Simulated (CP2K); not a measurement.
# C2H5Br (bromoethane): HF/3-21G

Aim: the vertical singlet–triplet gap of C2H5Br (bromoethane) at HF/3-21G, from 2 runs. 

The calculation is run with CP2K 2026.2.

7 further runs of the same task are left out: 2 that didn't finish, 5 set aside as unsound or not needed.

**What was measured.**

NIST CCCBDB quotes, for the gas: dipole moment 2.03 D.

How close the calculation comes is told below.

## 1. Starting point

C2H5Br: 8 atoms, total charge 0, spin state singlet. SMILES: `CCBr`. The shape is that of a PBE0-D4/def2-TZVP optimisation.

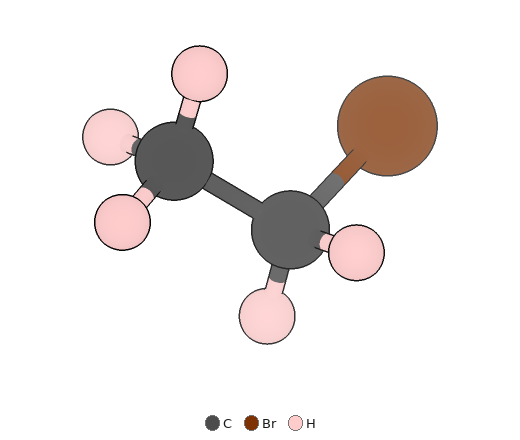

The structure, seen from a chosen angle (carbon dark grey, bromine brown, hydrogen pink).

## 2. The energy at HF/3-21G

The input, calc.inp:

```
&GLOBAL
  PROJECT_NAME calc
  RUN_TYPE ENERGY
  PRINT_LEVEL MEDIUM
&END GLOBAL

&FORCE_EVAL
  METHOD QUICKSTEP
  &DFT
    BASIS_SET_FILE_NAME ./3_21g.basis
    POTENTIAL_FILE_NAME POTENTIAL
    &QS
      METHOD GAPW
      EPS_DEFAULT 1.0E-10
    &END QS
    &MGRID
      CUTOFF 280
      REL_CUTOFF 50
      NGRIDS 4
    &END MGRID
    &POISSON
      PERIODIC NONE
      POISSON_SOLVER MULTIPOLE
    &END POISSON
    # SCF settings
    &SCF
      SCF_GUESS ATOMIC
      EPS_SCF 1.0E-06
      MAX_SCF 30
      &OT
        MINIMIZER CG
        PRECONDITIONER FULL_ALL
      &END OT
      &OUTER_SCF
        EPS_SCF 1.0E-06
        MAX_SCF 5
      &END OUTER_SCF
    &END SCF
    # exchange and correlation
    &XC
      &XC_FUNCTIONAL NONE
      &END XC_FUNCTIONAL
      &HF
        FRACTION 1
        &SCREENING
          EPS_SCHWARZ 1.0E-10
        &END SCREENING
        &MEMORY
          MAX_MEMORY 1050
        &END MEMORY
      &END HF
    &END XC
    &PRINT
      &MOMENTS
        PERIODIC F
        REFERENCE COM
        MAX_MOMENT 1
      &END MOMENTS
      &MO_CUBES
        NLUMO 3
        NHOMO -1
        WRITE_CUBE F
      &END MO_CUBES
      &LOWDIN ON
      &END LOWDIN
      &HIRSHFELD OFF
      &END HIRSHFELD
      &MO_MOLDEN ON
        NDIGITS 8
        NLUMO 3
      &END MO_MOLDEN
    &END PRINT
  &END DFT
  # atoms, cell and kinds
  &SUBSYS
    &CELL
      ABC 10.4 9.7 9.2
      PERIODIC NONE
    &END CELL
    &COORD
      C      4.476750     5.465600     4.315750
      C      5.148850     4.236300     4.867050
      Br     6.900350     4.652100     5.616950
      H      3.499650     5.191900     3.905250
      H      5.068750     5.915900     3.517850
      H      4.323050     6.214800     5.093550
      H      5.334650     3.485200     4.102050
      H      4.586950     3.784900     5.682150
    &END COORD
    &KIND C
      BASIS_SET 3-21G
      POTENTIAL ALL
      LEBEDEV_GRID 194
      RADIAL_GRID 100
    &END KIND
    &KIND Br
      BASIS_SET 3-21G
      POTENTIAL ALL
      LEBEDEV_GRID 194
      RADIAL_GRID 100
    &END KIND
    &KIND H
      BASIS_SET 3-21G
      POTENTIAL ALL
      LEBEDEV_GRID 194
      RADIAL_GRID 100
    &END KIND
  &END SUBSYS
&END FORCE_EVAL
```

Run with:

```sh
OMP_NUM_THREADS=1 cp2k.psmp calc.inp > calc.out
```

Log:

```text
CP2K| version string:                                       CP2K version 2026.2
[...]
 GLOBAL| Method name                                                        CP2K
[...]
 GLOBAL| Run type                                                         ENERGY
[...]
 DFT| Spin restricted Kohn-Sham (RKS) calculation                            RKS
 DFT| Multiplicity                                                             1
[...]
 DFT| Charge                                                                   0
[...]
 QS| Method:                                                                GAPW
[...]
 QS| Density cutoff [a.u.]:                                                140.0
[...]
 QS| Relative density cutoff [a.u.]:                                        25.0
[...]
                             - Atoms:                                          8
[...]
                             - Spherical basis functions:                     50
[...]
 Number of electrons:                                                         52
[...]
     1 OT CG       0.15E+00    1.2     0.66275761     -2567.4994448243 -2.57E+03
[...]
    29 OT CG       0.14E-01    0.2     0.00000100     -2638.2730131029  2.41E-10
  *** SCF run converged in    29 steps ***
[...]
  Overlap energy of the core charge distribution:               0.00000452984003
  Self energy of the core charge distribution:               -756.41010287845097
  Core Hamiltonian energy:                                  -2075.15342226868052
  Hartree energy:                                             139.77448328069218
  Exchange-correlation energy:                                  0.00000000000000
  Hartree-Fock Exchange energy:                              -101.77622385662033
[...]
                     Mulliken Population Analysis
 #  Atom  Element  Kind  Atomic population                           Net charge
       1     C        1          6.577740                             -0.577740
       2     C        1          6.657738                             -0.657738
       3     Br       2         34.972153                              0.027847
       4     H        3          0.783171                              0.216829
       5     H        3          0.773660                              0.226340
       6     H        3          0.774885                              0.225115
       7     H        3          0.729929                              0.270071
       8     H        3          0.730725                              0.269275
 # Total charge                             52.000000                 -0.000000
[...]
  Dipole moment [Debye]
    X= -0.2055588E+01 Y= -0.3105907E+00 Z= -0.9218891E+00  Total=      2.2741563
[...]
 HOMO - LUMO gap [eV] :   15.320108
 ENERGY| Total FORCE_EVAL ( QS ) energy [hartree]          -2638.273013102909772
[...]
```

Wall time 27 s (1 thread of Arm Neoverse V1, shared host); peak memory 0.49 GiB.

## 3. The triplet, same level

The input, molecule.xyz:

```xyz
8

C     -0.429100     0.590100    -0.328800
C      0.243000    -0.639200     0.222500
Br     1.994500    -0.223400     0.972400
H     -1.406200     0.316400    -0.739300
H      0.162900     1.040400    -1.126700
H     -0.582800     1.339300     0.449000
H      0.428800    -1.390300    -0.542500
H     -0.318900    -1.090600     1.037600
```

The input, molecule.inp:

```
&GLOBAL
  PROJECT molecule
  RUN_TYPE ENERGY
  PRINT_LEVEL MEDIUM
&END

&FORCE_EVAL
  METHOD Quickstep
  &DFT
    BASIS_SET_FILE_NAME ./3_21g.basis
    POTENTIAL_FILE_NAME POTENTIAL
    MULTIPLICITY 3
    UKS T
    # Quickstep
    &QS
      METHOD GAPW
      EPS_DEFAULT 1.0E-10
    &END
    # plane-wave cutoff in Ry
    &MGRID
      CUTOFF 280
      REL_CUTOFF 50
      NGRIDS 4
    &END
    # no periodic images
    &POISSON
      PERIODIC NONE
      POISSON_SOLVER MULTIPOLE
    &END
    &SCF
      SCF_GUESS ATOMIC
      EPS_SCF 1.0E-07
      MAX_SCF 80
      ADDED_MOS 5
      &DIAGONALIZATION
        ALGORITHM STANDARD
      &END
      &MIXING
        METHOD DIRECT_P_MIXING
        ALPHA 0.4
      &END
    &END
    # exchange and correlation
    &XC
      &XC_FUNCTIONAL NONE
      &END
      # exact exchange
      &HF
        FRACTION 1
        &SCREENING
          EPS_SCHWARZ 1.0E-10
        &END
        &MEMORY
          MAX_MEMORY 1050
        &END
      &END
    &END
    &PRINT
      &MOMENTS
        PERIODIC F
        REFERENCE COM
        MAX_MOMENT 1
      &END
      &MO ON
        ENERGIES T
        OCCUPATION_NUMBERS T
        NDIGITS 6
        &EACH
          QS_SCF 0
        &END
        ADD_LAST NUMERIC
      &END
      &LOWDIN ON
      &END
      &HIRSHFELD OFF
      &END
      &MO_MOLDEN ON
        NDIGITS 8
      &END
    &END
  &END
  &SUBSYS
    &CELL
      ABC 10.4 9.7 9.2
      PERIODIC NONE
    &END
    &TOPOLOGY
      COORD_FILE_NAME molecule.xyz
      COORD_FILE_FORMAT XYZ
      &CENTER_COORDINATES
      &END
    &END
    &KIND C
      BASIS_SET 3-21G
      POTENTIAL ALL
      LEBEDEV_GRID 194
      RADIAL_GRID 100
    &END
    &KIND Br
      BASIS_SET 3-21G
      POTENTIAL ALL
      LEBEDEV_GRID 194
      RADIAL_GRID 100
    &END
    &KIND H
      BASIS_SET 3-21G
      POTENTIAL ALL
      LEBEDEV_GRID 194
      RADIAL_GRID 100
    &END
  &END
&END
```

Run with:

```sh
OMP_NUM_THREADS=1 cp2k.psmp -i molecule.inp > molecule.out 2>&1
```

Log, shortened:

```text
CP2K| version string:                                       CP2K version 2026.2
[...]
 GLOBAL| Method name                                                        CP2K
[...]
 GLOBAL| Run type                                                         ENERGY
[...]
 DFT| Spin unrestricted (spin-polarized) Kohn-Sham calculation               UKS
 DFT| Multiplicity                                                             3
[...]
 DFT| Charge                                                                   0
[...]
 QS| Method:                                                                GAPW
[...]
 QS| Density cutoff [a.u.]:                                                140.0
[...]
 QS| Relative density cutoff [a.u.]:                                        25.0
[...]
                             - Atoms:                                          8
[...]
                             - Spherical basis functions:                     50
[...]
 Number of electrons:                                                         27
[...]
     1 P_Mix/Diag. 0.40E+00    1.3     0.98832276     -2639.1574422920 -2.64E+03
[...]
    40 DIIS/Diag.  0.31E-06    0.4     0.00000006     -2638.0599629627  0.00E+00
  *** SCF run converged in    40 steps ***
[...]
  Overlap energy of the core charge distribution:               0.00000452984003
  Self energy of the core charge distribution:               -756.41010287845097
  Core Hamiltonian energy:                                  -2074.80294483538728
  Hartree energy:                                             139.65564478348452
  Exchange-correlation energy:                                  0.00000000000000
  Hartree-Fock Exchange energy:                              -101.84363618230367
[...]
  Ideal and single determinant S**2 :                    2.000000       2.008587
[...]
                     Mulliken Population Analysis
 #  Atom  Element  Kind  Atomic population (alpha,beta) Net charge  Spin moment
       1     C        1         3.230028     3.332325    -0.562353    -0.102297
       2     C        1         3.795266     2.949362    -0.744628     0.845903
[...]
  Dipole moment [Debye]
    X=  0.2616036E+00 Y= -0.7371148E-01 Z=  0.1384537E+00  Total=      0.3050234
 ENERGY| Total FORCE_EVAL ( QS ) energy [hartree]          -2638.059962962719510
[...]
```

Run time: 17 s. Hardware: 1 thread of Arm Neoverse V1, shared host; peak memory 0.52 GiB.

## 4. Results

Level: HF/3-21G.

| quantity | value |
| --- | --- |
| singlet: total energy | -2638.27301 Eh |
| singlet: dipole moment | 2.27 D |
| singlet: HOMO energy | -10.47 eV |
| singlet: LUMO energy | 4.85 eV |
| singlet: HOMO–LUMO gap | 15.32 eV |
| triplet: total energy | -2638.05996 Eh |
| triplet: dipole moment | 0.31 D |
| triplet: HOMO energy (highest over α and β) | -4.78 eV |
| triplet: LUMO energy (lowest over α and β) | -1.04 eV |
| triplet: ⟨S²⟩ | 2.009 |
| vertical energy of the triplet above the singlet | 5.797 eV |

What this shows: At this shape the triplet lies 5.80 eV (559 kJ/mol) above the singlet. At HF/3-21G: Experiment gives 2.03 D for the dipole moment (NIST CCCBDB), so the computed value is 0.24 D (12 %) too high.
